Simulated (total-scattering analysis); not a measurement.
# Pair distribution function of liquid pyrrole

The sample is liquid pyrrole at 440 K, 720 atoms in a periodic box. The method: classical molecular dynamics, MMFF94 bonds, angles, torsions, charges and radii (Halgren, J. Comput. Chem. 17, 490 (1996)) in harmonic and 12-6 forms. The density is 0.97 g/cm³, the mean pressure 0.3 GPa at fixed volume. All curves are averages over 8.4 ps.

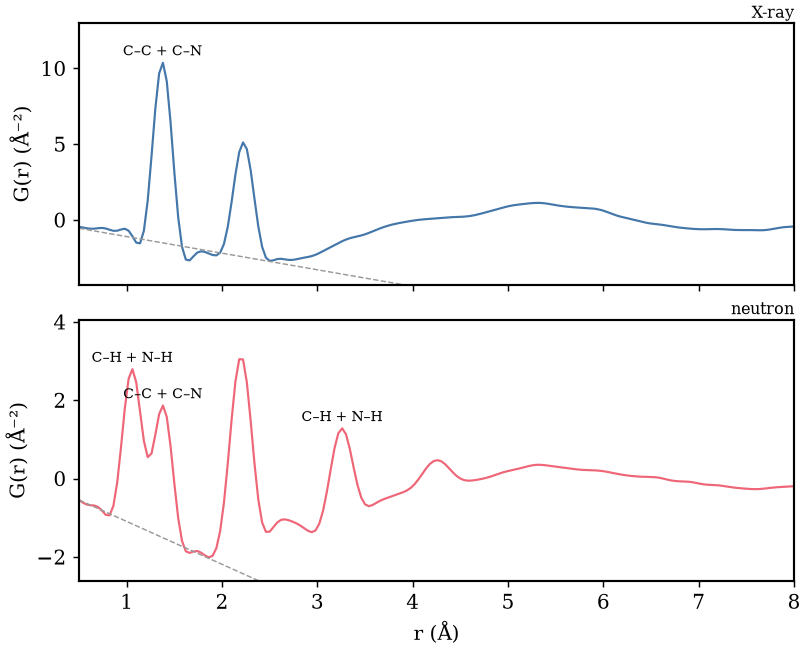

In the X-ray curve the peak at 1.37 Å comes mainly from C–C and C–N pairs together. In the neutron curve the peak at 1.06 Å comes mainly from C–H and N–H pairs together, that at 1.38 Å from C–C and C–N pairs together and that at 3.26 Å from C–H and N–H pairs together. X-rays bring out C–C (44 % of their weight at Q = 0, 15 % for neutrons), neutrons H–H (23 % against 2 %). Hydrogen is taken as deuterium. The dashed line is −4πρ₀r, with 0.0871 atoms per Å³; G(r) runs along it at small r, where there are no pairs. The curves include the broadening of a measurement up to Q = 25 Å⁻¹ with a Lorch window.

The run (LAMMPS, dynamics of 48300 steps in all, H5C4N, 720 atoms) took 1.7 min on 1 thread of Arm Neoverse V2, shared host.

[The MMFF94 radii named for the starting cell were scaled by 0.96; in molecules described by MMFF94, hydrogen bound to N, O or S took a small fixed 12-6 site in their place.]
